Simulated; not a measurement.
# AlN: reading a Seebeck plot

AlN, cubic, space group F4̄3m (No. 216); a = 4.368 Å. Bands from the unnamed code (r²SCAN, 22 × 22 × 22 k-points) were interpolated to a fine mesh. The curves assume rigid bands and one relaxation time τ for all carriers.

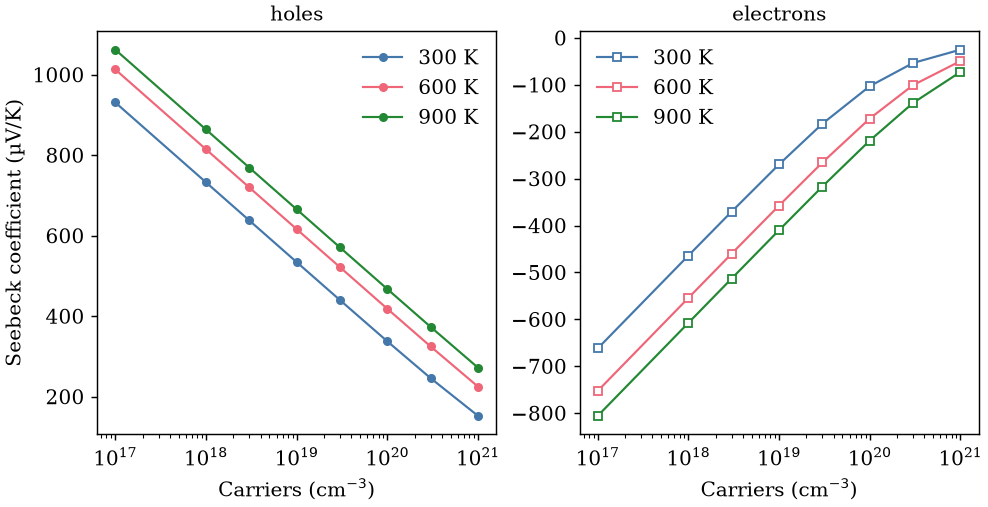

**Which carriers give the larger |S| at 300 K and 10²⁰ cm⁻³?** Holes: 338 µV/K against 103 µV/K.

**What is S of electrons at 10¹⁹ cm⁻³ and 300 K?** About −269 µV/K.

**What does heating to 900 K do to it?** |S| rises to 410 µV/K.

**Why does |S| fall with doping?** More carriers bring the Fermi level closer to the band of the electrons or into it, so that each carries less energy relative to the Fermi level.

This is not the usual form of AlN, which has the space group P6₃mc.

Values given without a source come from calculations.

Wall times in the study that this comes from, which may hold more runs than are used here (unnamed code, r2SCAN, AlN, 2 atoms, k-mesh 10×10×10, cutoff 500 eV), all on 4 threads of Arm Neoverse V1, shared host:

| run | dense mesh | wall time |
| --- | --- | --- |
| SCF | – | 0.97 s |
| SCF, dense-mesh levels and bands, from a saved state | 22×22×22 | 3 s |
| SCF and states at listed k-points, from a saved state | – | 1.8 s |
